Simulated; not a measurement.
# Charge state +1 of H_i (bond centre, by S) in Cs2S (Pnma)

Wanted: the geometry of H_i (bond centre, by S) at charge +1 in Cs2S (Pnma), and the states that it brings. We take a cell of 48 host atoms with 1 H put in.

Method: plane-wave PAW DFT, LDA; relaxation and single points of a defect supercell at fixed charge in a uniform background.

### Step 1. Starting point

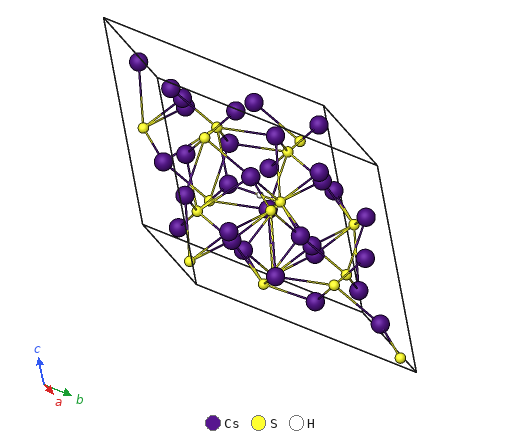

The starting structure, seen slightly off an axis (caesium purple, sulfur yellow, hydrogen white).

The cell holds 49 atoms: 32 Cs, 16 S and 1 H. Its edges and angles: a = 14.036 Å, b = 14.036 Å, c = 14.036 Å, α = 108.1°, β = 136.6°, γ = 87.9°. It derives from Cs2S (space group Pnma). Nearest the centre at fractional (0.257, 0.485, 0.478): H49 at 0.00 Å, S38 at 1.29 Å, Cs21 at 2.00 Å, Cs1 at 3.29 Å, Cs3 at 3.29 Å, Cs10 at 3.51 Å, Cs12 at 3.51 Å, Cs30 at 3.99 Å. The cell carries charge +1.

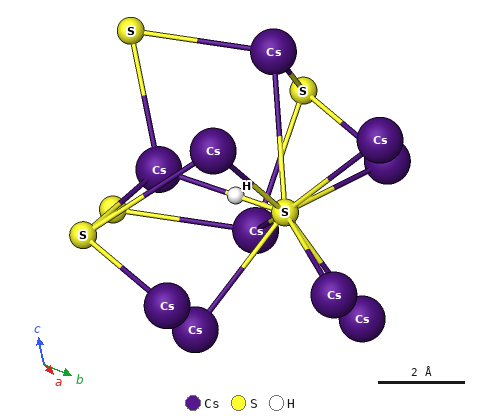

The atoms within 5 Å of the centre.

Screening for the image-charge correction: ε∞ = (4.33, 4.30, 4.49), ε0 = (10.42, 9.76, 9.45), computed on the host (DFPT, PBEsol, on the LDA cell), and a cell off the functional's own equilibrium shifts the ionic part.

The cell's shortest repeat is 10.4 Å.

### Step 2. Relaxation, LDA

Each atom starts 0.05 Å or so off its site in a random direction: a symmetric start keeps its symmetry, and would miss off-centre moves and Jahn–Teller distortions. Forces are taken at the zone centre alone. The cell holds 1 electron fewer than the neutral one, with a uniform background that keeps it neutral on the whole.

Input file qp1.relax_smeared/input.yaml:

```yaml
crystal:
  lattice:
    - [-8.24282101, 5.18628887, 10.1080325]
    - [8.24282101, -5.18628887, 10.1080325]
    - [8.24282101, 5.18628887, -10.1080325]
  atoms:
    - { symbol: Cs, position: [0.03741268, 0.39768655, 0.11027387] }
    - { symbol: Cs, position: [0.03741268, 0.89768655, 0.61027387] }
    - { symbol: Cs, position: [0.53741268, 0.39768655, 0.61027387] }
    - { symbol: Cs, position: [0.53741268, 0.89768655, 0.11027387] }
    - { symbol: Cs, position: [0.46258732, 0.10231345, 0.88972613] }
    - { symbol: Cs, position: [0.46258732, 0.60231345, 0.38972613] }
    - { symbol: Cs, position: [0.96258732, 0.10231345, 0.38972613] }
    - { symbol: Cs, position: [0.96258732, 0.60231345, 0.88972613] }
    - { symbol: Cs, position: [0.46258732, 0.07286119, 0.36027387] }
    - { symbol: Cs, position: [0.46258732, 0.57286119, 0.86027387] }
    - { symbol: Cs, position: [0.96258732, 0.07286119, 0.86027387] }
    - { symbol: Cs, position: [0.96258732, 0.57286119, 0.36027387] }
    - { symbol: Cs, position: [0.03741268, 0.42713881, 0.63972613] }
    - { symbol: Cs, position: [0.03741268, 0.92713881, 0.13972613] }
    - { symbol: Cs, position: [0.53741268, 0.42713881, 0.13972613] }
    - { symbol: Cs, position: [0.53741268, 0.92713881, 0.63972613] }
    - { symbol: Cs, position: [0.33883945, 0.14064718, 0.55180772] }
    - { symbol: Cs, position: [0.33883945, 0.64064718, 0.05180772] }
    - { symbol: Cs, position: [0.83883945, 0.14064718, 0.05180772] }
    - { symbol: Cs, position: [0.83883945, 0.64064718, 0.55180772] }
    - { symbol: Cs, position: [0.16116055, 0.35935282, 0.44819228] }
    - { symbol: Cs, position: [0.16116055, 0.85935282, 0.94819228] }
    - { symbol: Cs, position: [0.66116055, 0.35935282, 0.94819228] }
    - { symbol: Cs, position: [0.66116055, 0.85935282, 0.44819228] }
    - { symbol: Cs, position: [0.16116055, 0.21296827, 0.80180772] }
    - { symbol: Cs, position: [0.16116055, 0.71296827, 0.30180772] }
    - { symbol: Cs, position: [0.66116055, 0.21296827, 0.30180772] }
    - { symbol: Cs, position: [0.66116055, 0.71296827, 0.80180772] }
    - { symbol: Cs, position: [0.33883945, 0.28703173, 0.19819228] }
    - { symbol: Cs, position: [0.33883945, 0.78703173, 0.69819228] }
    - { symbol: Cs, position: [0.83883945, 0.28703173, 0.69819228] }
    - { symbol: Cs, position: [0.83883945, 0.78703173, 0.19819228] }
    - { symbol: S, position: [0.18119602, 0.43514067, 0.00394465] }
    - { symbol: S, position: [0.18119602, 0.93514067, 0.50394465] }
    - { symbol: S, position: [0.68119602, 0.43514067, 0.50394465] }
    - { symbol: S, position: [0.68119602, 0.93514067, 0.00394465] }
    - { symbol: S, position: [0.31880398, 0.06485933, 0.99605535] }
    - { symbol: S, position: [0.31880398, 0.56485933, 0.49605535] }
    - { symbol: S, position: [0.81880398, 0.06485933, 0.49605535] }
    - { symbol: S, position: [0.81880398, 0.56485933, 0.99605535] }
    - { symbol: S, position: [0.31880398, 0.32274862, 0.75394465] }
    - { symbol: S, position: [0.31880398, 0.82274862, 0.25394465] }
    - { symbol: S, position: [0.81880398, 0.32274862, 0.25394465] }
    - { symbol: S, position: [0.81880398, 0.82274862, 0.75394465] }
    - { symbol: S, position: [0.18119602, 0.17725138, 0.24605535] }
    - { symbol: S, position: [0.18119602, 0.67725138, 0.74605535] }
    - { symbol: S, position: [0.68119602, 0.17725138, 0.74605535] }
    - { symbol: S, position: [0.68119602, 0.67725138, 0.24605535] }
  supercell: [1, 1, 1]
  defects:
    - { interstitial: { symbol: H, position: [0.256961, 0.48465, 0.477689] } }
total_charge: 1
basis:
  ecutwfc: 520
  xc_grid: 2
hamiltonian:
  xc: lda
kpoints:
  mp_grid: { grid: [1, 1, 1] }
scf:
  occupations: { method: fermi_dirac, width: 0.01 }
  max_iter: 80
output:
  forces: true
  charged_corrections: { epsilon: [4.33, 4.3, 4.49], static_epsilon: [10.42, 9.76, 9.45] }
relax:
  f_tol: 0.01
  max_steps: 80
  random_displacement: { amplitude: 0.05, seed: 7 }
checkpoint:
  write: "../qp1.relax_smeared.run"
  compress: false
  write_wavefunctions: true
  write_every: 100000
```

Command:

```
$ dft run input.yaml --threads 4 --pin off --max-ram 7536MiB --backend cpu --events-out ev --progress --plain --runs-dir out
```

Numbers of over 12 decimals in the logs are rounded to 6 here.

The log of the run:

```text
[... repeated set-up lines and file paths are left out, and long positions are rounded to six places ...]
Engine: dft, x86_64-unknown-linux-gnu
Pseudopotentials: kind: paw
Pseudopotential: Cs, paw, valence charge 9, recommended cutoff 420 eV (normal), Cs.paw
Pseudopotential: S, paw, valence charge 6, recommended cutoff 420 eV (normal), S.paw
Pseudopotential: H, paw, valence charge 1, recommended cutoff 420 eV (normal), H.paw
Functional definition: SPW92
  exchange = slater_x
  correlation = pw_c
Crystal: 49 atoms, lattice volume = 1728.459 Å³
Basis set: ecut = 520 eV, 46561 PW (Γ), exchange–correlation on 216×216×216 points (8 copies of the dense FFT grid, shifted against one another)
Bands: 241, of which v1, the nominal top of the filled ones, is band 192 counted from 1 (191 counted from 0)
Symmetry: 1 space group operations
k-points: 1
Non-local potential: Cs, projectors of the file, l = 0: 3, l = 1: 2, l = 2: 2, l = 3: 2
Non-local potential: S, projectors of the file, l = 0: 2, l = 1: 2, l = 2: 2
Non-local potential: H, projectors of the file, l = 0: 2, l = 1: 1
PAW form: soft (Blöchl's): semilocal exchange-correlation on the pseudo side does not see the compensation charge
PAW frozen core: Cs, regenerated for the run's functional, and the local potential with it (the file was generated under x = pbe(κ = 0.804, μ = 0.219515), c = pbe(β = 0.066725))
PAW frozen core: S, regenerated for the run's functional, and the local potential with it (the file was generated under x = pbe(κ = 0.804, μ = 0.219515), c = pbe(β = 0.066725))
PAW one-centre angular grid: Cs, 194 points (default); XC on 64 Gauss nodes
PAW one-centre angular grid: S, 110 points (default); XC on 64 Gauss nodes
PAW one-centre angular grid: H, 110 points (default); XC on 64 Gauss nodes
Initial density: superposition of atomic densities (neutral atoms scaled as one to the charged cell's electrons: chi_scale 0, normalization atom), corrected by the library's trained network
Initial wavefunctions: pseudopotential atomic-orbital guess
Functional: x = slater, c = lda
SCF iter   1: F=—  HF=-190143.809725 eV  |F-HF|=—  |Δ(HF+E_count)|=         —  Δρ=4.51e-3  dr2=4.96e-1  ethr=1.77e-3  ⟨swp⟩=11.0  Hψ=1421  notcnv=0
preconditioner: auto → Resta (q_TF=auto, 2.123 Å⁻¹)  ε∞=3.7  [insulator: Δε(μ)=1.990 eV  Ē_g=9.801 eV  σ=0.010 eV  W_gap=1.00  n_scr=284 (ndim 8)  ℏωp=16.0 eV  f_vac=0.000  D(μ)=0.00/eV (n_scr^D=0)  ε∞_Penn≈3.7]
SCF iter   2: F=—  HF=-190143.671115 eV  |F-HF|=—  |Δ(HF+E_count)|=   1.39e-1  Δρ=2.30e-3  dr2=1.02e-1  ethr=1.29e-4  ⟨swp⟩=2.0  Hψ=475  notcnv=0  defer=44
SCF iter   3: F=—  HF=-190143.639961 eV  |F-HF|=—  |Δ(HF+E_count)|=   3.12e-2  Δρ=4.83e-4  dr2=4.47e-3  ethr=2.65e-5  ⟨swp⟩=4.0  Hψ=395  notcnv=0  defer=44
SCF iter   4: F=—  HF=-190143.639363 eV  |F-HF|=—  |Δ(HF+E_count)|=   5.98e-4  Δρ=1.59e-4  dr2=1.23e-3  ethr=1.16e-6  ⟨swp⟩=2.0  Hψ=362  notcnv=0  defer=44
SCF iter   5: F=—  HF=-190143.640148 eV  |F-HF|=—  |Δ(HF+E_count)|=   7.85e-4  Δρ=4.40e-5  dr2=4.82e-5  ethr=3.21e-7  ⟨swp⟩=2.0  Hψ=392  notcnv=0  defer=44
SCF iter   6: F=—  HF=-190143.640157 eV  |F-HF|=—  |Δ(HF+E_count)|=   8.33e-6  Δρ=1.46e-5  dr2=6.29e-6  ethr=1.25e-8  ⟨swp⟩=2.0  Hψ=389  notcnv=0  defer=44
SCF iter   7: F=-190143.640156 eV  HF=-190143.640157 eV  |F-HF|=2.18e-7  |Δ(HF+E_count)|=   2.71e-7  Δρ=4.25e-6  dr2=5.60e-7  ethr=6.51e-10  ⟨swp⟩=4.0  Hψ=789  notcnv=0
SCF 1 converged in 7 iterations: F = -190143.640156 eV  dr2 = 5.60e-7
  greatest PAW one-centre occupation: 0.930 electrons in one spin orbital (limit 2), on the Cs atom at site 20 (counted from 0), in its partial waves of l = 0
relax step   1: F+E_penalty+E_count = -190143.64015629 eV  Δ(F+E_penalty+E_count) = +0.000e0 eV  max|allowed force component| = 1.706e0 eV/Å  Δτ_max = 0.0000 Å  (7 SCF iters, dr2 threshold 2.50e-6 eV, accepted)
[... the SCF cycles and remarks between the steps are left out from here to the last step ...]
relax step   2: F+E_penalty+E_count = -190144.10883308 eV  Δ(F+E_penalty+E_count) = -4.687e-1 eV  max|allowed force component| = 5.520e-1 eV/Å  Δτ_max = 0.1947 Å  (5 SCF iters, dr2 threshold 1.00e-4 eV, accepted)
relax step   3: F+E_penalty+E_count = -190144.23823280 eV  Δ(F+E_penalty+E_count) = -1.294e-1 eV  max|allowed force component| = 1.660e-1 eV/Å  Δτ_max = 0.0805 Å  (5 SCF iters, dr2 threshold 1.90e-5 eV, accepted)
relax step   4: F+E_penalty+E_count = -190144.28054853 eV  Δ(F+E_penalty+E_count) = -4.232e-2 eV  max|allowed force component| = 2.192e-1 eV/Å  Δτ_max = 0.2000 Å  (6 SCF iters, dr2 threshold 2.49e-6 eV, accepted)
relax step   5: F+E_penalty+E_count = -190144.31999029 eV  Δ(F+E_penalty+E_count) = -3.944e-2 eV  max|allowed force component| = 3.957e-1 eV/Å  Δτ_max = 0.2000 Å  (6 SCF iters, dr2 threshold 4.34e-6 eV, accepted)
relax step   6: F+E_penalty+E_count = -190144.35245358 eV  Δ(F+E_penalty+E_count) = -3.246e-2 eV  max|allowed force component| = 7.695e-1 eV/Å  Δτ_max = 0.1900 Å  (4 SCF iters, dr2 threshold 1.00e-4 eV, accepted)
relax step   7: F+E_penalty+E_count = -190144.40112058 eV  Δ(F+E_penalty+E_count) = -4.867e-2 eV  max|allowed force component| = 5.332e-1 eV/Å  Δτ_max = 0.2000 Å  (4 SCF iters, dr2 threshold 1.00e-4 eV, accepted)
relax step   8: F+E_penalty+E_count = -190144.44934860 eV  Δ(F+E_penalty+E_count) = -4.823e-2 eV  max|allowed force component| = 4.063e-1 eV/Å  Δτ_max = 0.1944 Å  (4 SCF iters, dr2 threshold 1.00e-4 eV, accepted)
relax step   9: F+E_penalty+E_count = -190144.48629537 eV  Δ(F+E_penalty+E_count) = -3.695e-2 eV  max|allowed force component| = 3.600e-1 eV/Å  Δτ_max = 0.2000 Å  (4 SCF iters, dr2 threshold 7.92e-5 eV, accepted)
relax step  10: F+E_penalty+E_count = -190144.52229402 eV  Δ(F+E_penalty+E_count) = -3.600e-2 eV  max|allowed force component| = 4.795e-1 eV/Å  Δτ_max = 0.1949 Å  (4 SCF iters, dr2 threshold 7.53e-5 eV, accepted)
relax step  11: F+E_penalty+E_count = -190144.53713390 eV  Δ(F+E_penalty+E_count) = -1.484e-2 eV  max|allowed force component| = 2.587e-1 eV/Å  Δτ_max = 0.0823 Å  (4 SCF iters, dr2 threshold 1.00e-4 eV, accepted)
relax step  12: F+E_penalty+E_count = -190144.54637993 eV  Δ(F+E_penalty+E_count) = -9.246e-3 eV  max|allowed force component| = 3.896e-2 eV/Å  Δτ_max = 0.1690 Å  (5 SCF iters, dr2 threshold 1.95e-5 eV, accepted)
relax step  13: F+E_penalty+E_count = -190144.53629023 eV  Δ(F+E_penalty+E_count) = +1.009e-2 eV  max|allowed force component| = 6.360e-2 eV/Å  Δτ_max = 0.0500 Å  (7 SCF iters, rejected (line search))
relax step  14: F+E_penalty+E_count = -190144.54911859 eV  Δ(F+E_penalty+E_count) = -2.739e-3 eV  max|allowed force component| = 1.503e-2 eV/Å  Δτ_max = 0.0244 Å  (6 SCF iters, accepted)
SCF iter   1: F=—  HF=-190144.548245 eV  |F-HF|=—  |Δ(HF+E_count)|=         —  Δρ=1.31e-4  dr2=2.42e-4  ethr=5.32e-7  ⟨swp⟩=6.0  Hψ=760  notcnv=0  defer=45
SCF iter   2: F=—  HF=-190144.548194 eV  |F-HF|=—  |Δ(HF+E_count)|=   5.10e-5  Δρ=6.59e-5  dr2=4.66e-5  ethr=6.30e-8  ⟨swp⟩=2.0  Hψ=393  notcnv=0  defer=45
SCF iter   3: F=—  HF=-190144.549226 eV  |F-HF|=—  |Δ(HF+E_count)|=   1.03e-3  Δρ=1.16e-5  dr2=2.68e-6  ethr=1.21e-8  ⟨swp⟩=2.0  Hψ=347  notcnv=0  defer=45
SCF iter   4: F=—  HF=-190144.549226 eV  |F-HF|=—  |Δ(HF+E_count)|=   3.73e-7  Δρ=2.97e-6  dr2=2.81e-7  ethr=6.99e-10  ⟨swp⟩=2.0  Hψ=356  notcnv=0  defer=45
SCF iter   5: F=-190144.549226 eV  HF=-190144.549226 eV  |F-HF|=5.91e-9  |Δ(HF+E_count)|=   2.78e-8  Δρ=9.23e-7  dr2=2.39e-8  ethr=2.60e-11  ⟨swp⟩=4.0  Hψ=821  notcnv=0
SCF 15 converged in 5 iterations: F = -190144.549226 eV  dr2 = 2.39e-8
relax step  15: F+E_penalty+E_count = -190144.54922571 eV  Δ(F+E_penalty+E_count) = -1.071e-4 eV  max|allowed force component| = 4.367e-3 eV/Å  Δτ_max = 0.0071 Å  (5 SCF iters, accepted)
NSCF: frozen V_eff on 1 k-points
the band table was solved once a step of the walk had ended and its energy, with any forces and stress, was formed, with the checks that follow a solve (1109 applications of the Hamiltonian). They found nothing against the state; [...]
SCF converged after 5 iterations
Free energy (F): -190144.549226 eV
Harris-Foulkes:  -190144.549226 eV  (|F-HF|=5.91e-9)
Internal energy: -190144.549226 eV  (E = F + TS)
E sigma→0 (E₀):  -190144.549226 eV
Fermi energy:    6.819103 eV
--- Per-component energies (eV) ---
  E_band       = -1087.236934
  E_kinetic    = 6329.553601
  E_local      = -8018.237363  (includes V_loc(G=0)·N_el)
  E_nonlocal   = 1515.575246
  E_hartree    = 2714.017927
  E_xc         = -7112.685626
  E_vxc        = -5512.085715  (∫ρ·V_xc dr)
  E_paw        = -165994.531156  (= ΣΔE_a)
  E_vpaw       = -830.078103  (= ΣTr[D̂ρ^β])
  E_aug_tail   = -0.000282  (compensation charges beyond the density's cutoff)
  E_ewald      = -19589.350535
  E_core_change = 11.108961  (= ΣΔE_core)
  E_smearing   = -0.000000  (= −TS)
  E_closure    = 0.000000  (closes the sum)
  E_deformation_potential = 13.676452  (in the stress; not in F)
  Σ components = -190144.549226   (vs F -190144.549226, Δ=0.00e0)
--- Forces (eV/Å), atoms counted from 1 ---
  atom   1  Cs     0.00036856    -0.00088158     0.00088766
  atom   2  Cs    -0.00048527     0.00043537     0.00017909
  atom   3  Cs     0.00082124    -0.00091386     0.00106363
  [... 6 atoms left out ...]
  atom  10  Cs    -0.00047328    -0.00153938     0.00026710
  [... 1 atom left out ...]
  atom  12  Cs    -0.00026541     0.00058641     0.00008523
  [... 8 atoms left out ...]
  atom  21  Cs    -0.00033706    -0.00000974    -0.00031793
  [... 4 atoms left out ...]
  atom  26  Cs    -0.00026852    -0.00012373    -0.00196934
  [... 3 atoms left out ...]
  atom  30  Cs    -0.00006719     0.00012261    -0.00164812
  [... 7 atoms left out ...]
  atom  38  S     -0.00067268     0.00023556    -0.00368292
  [... 6 atoms left out ...]
  atom  45  S      0.00088106    -0.00015330    -0.00222402
  [... 3 atoms left out ...]
  atom  49  H      0.00233218     0.00016373     0.00327796
  max |Σ_I F_I| component: 7.12e-6 eV/Å
--- Charged-cell corrections in eV (Makov–Payne, q = +1.000 e, ε = [10.420, 9.760, 9.450]) ---
  F (periodic)     = -190144.549226  (uncorrected; the corrections below are reported, never added to it)
  E_corr1          = +0.170875  (monopole, q²α_M/2ε̄L, of the cell on which ε is isotropic)
  F Makov-Payne    = -190144.378351  (F + E_corr1; no measured alignment; for a localised charge, not one spread in a band: unchecked)
  no potential alignment in this run, which stands beside a crystal: run the host's input off dft write-host-input, and read the two finished runs by dft place-levels (neither reads a slab, a wire or a sheet, whose cell leaves a vacuum)
--- Band table (eV) ---
  k-point 0: bands = ["-15.8111", "-15.7461", "-15.6957", "-15.6800", [... 233 left out ...] "10.1677", "10.2018", "10.2284", "10.2307"]
--- Relaxed structure (15 steps of the walk, 14 accepted, 0 SCFs on fresh bases) ---
  F+E_penalty+E_count = -190144.54922571 eV   max|allowed force component| = 4.367e-3 eV/Å
  atoms:
    - { symbol: Cs, position: [0.011363, 0.389088, 0.083098] }
    - { symbol: Cs, position: [0.038764, 0.900451, 0.613243] }
    - { symbol: Cs, position: [0.554775, 0.389071, 0.626474] }
    [... 6 atoms left out ...]
    - { symbol: Cs, position: [0.468433, 0.572443, 0.875116] }
    [... 1 atom left out ...]
    - { symbol: Cs, position: [0.946132, 0.572401, 0.352831] }
    [... 8 atoms left out ...]
    - { symbol: Cs, position: [0.152286, 0.362336, 0.458807] }
    [... 4 atoms left out ...]
    - { symbol: Cs, position: [0.157970, 0.715542, 0.296718] }
    [... 3 atoms left out ...]
    - { symbol: Cs, position: [0.338229, 0.781777, 0.692271] }
    [... 7 atoms left out ...]
    - { symbol: S, position: [0.315790, 0.556949, 0.489731] }
    [... 6 atoms left out ...]
    - { symbol: S, position: [0.185298, 0.198168, 0.261545] }
    [... 3 atoms left out ...]
    - { symbol: H, position: [0.295307, 0.457510, 0.410924] }
```

It took 72 s on 4 threads of Intel Xeon 6975P-C (Granite Rapids), shared host; peak memory 2.1 GiB.

Step by step:

| step | energy less that of the first step (eV) | largest force component (eV/Å) |
| --- | --- | --- |
| 1 | 0.0000 | 1.7061 |
| 2 | -0.4687 | 0.5520 |
| 3 | -0.5981 | 0.1660 |
| 4 | -0.6404 | 0.2192 |
| 5 | -0.6798 | 0.3957 |
| 6 | -0.7123 | 0.7695 |
| 7 | -0.7610 | 0.5332 |
| 8 | -0.8092 | 0.4063 |
| 9 | -0.8461 | 0.3600 |
| 10 | -0.8821 | 0.4795 |
| 11 | -0.8970 | 0.2587 |
| 12 | -0.9062 | 0.0390 |
| 13 | -0.8961 | 0.0636 |
| 14 | -0.9090 | 0.0150 |
| 15 | -0.9091 | 0.0044 |

Relaxation step 13 was tried and not accepted.

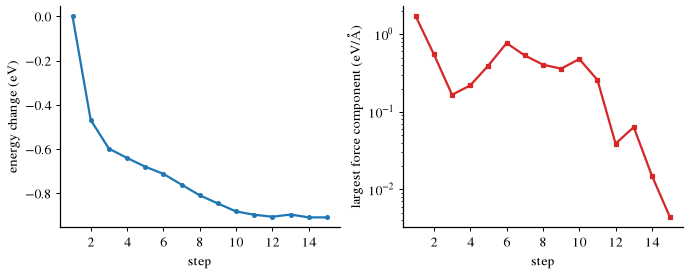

Energy and largest force along the relaxation.

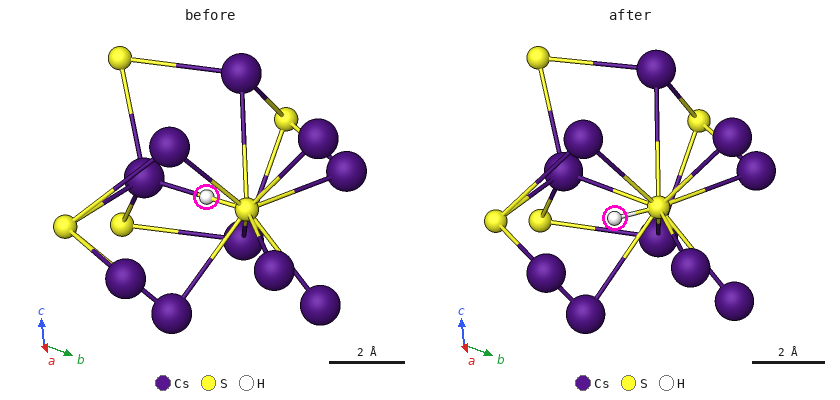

Before and after: the atoms that start within 5 Å of the centre. H49, which moves most, is ringed if it is among them.

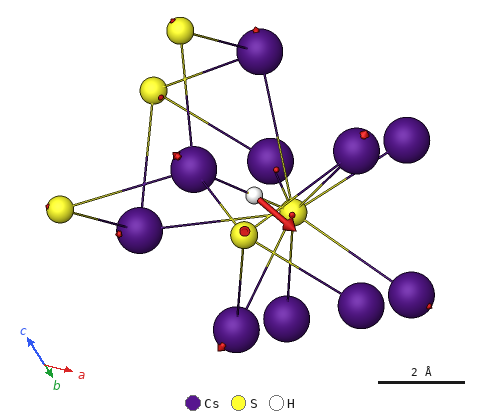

Displacements in the relaxation from the typed sites near the centre, scaled, the mean shift taken out; the longest in the cell stands for 1.35 Å.

The atoms that moved most (Å, from the sites as typed, ahead of the random displacement, the mean shift of all atoms taken out):

| atom | dx | dy | dz | length |
| --- | --- | --- | --- | --- |
| H49 | -1.094 | 0.000 | 0.791 | 1.350 |
| S45 | 0.262 | 0.000 | 0.099 | 0.280 |
| Cs3 | -0.085 | 0.225 | -0.072 | 0.252 |
| Cs1 | -0.084 | -0.225 | -0.073 | 0.251 |
| Cs21 | 0.181 | 0.000 | -0.164 | 0.244 |
| Cs10 | 0.067 | 0.116 | -0.092 | 0.163 |
| Cs12 | 0.066 | -0.115 | -0.093 | 0.162 |
| Cs6 | -0.047 | -0.001 | 0.132 | 0.140 |

The largest force component ends at 0.0044 eV/Å, within the tolerance of 0.01 eV/Å. The energy fell by 0.91 eV, counted from the randomly displaced start.

Neighbours of H49 at the end:

| atom | distance (Å) |
| --- | --- |
| S38 | 1.365 |
| Cs1 | 2.976 |
| Cs3 | 2.977 |
| Cs21 | 2.997 |
| S45 | 3.318 |
| Cs6 | 3.521 |
| Cs29 | 3.579 |
| Cs28 | 4.241 |
| Cs26 | 4.242 |

(Part 1 of 2 ends here.)

[Logs are printed without paths, hosts, clocks, repeated set-up lines and the standing remarks that a program may print on its own settings, such as how far it seeks lower states.]

[Hosts, paths, dates, database ids (printed as entryN), source tags and the programs' standing remarks are cut or masked in the printed files.]

[A defect's name tells the site on which it was built; relaxed atoms can leave that site.]

[For some hosts the program warned that the k-mesh of the response run may be too coarse for force constants and the static dielectric constant; such warnings are not shown here.]
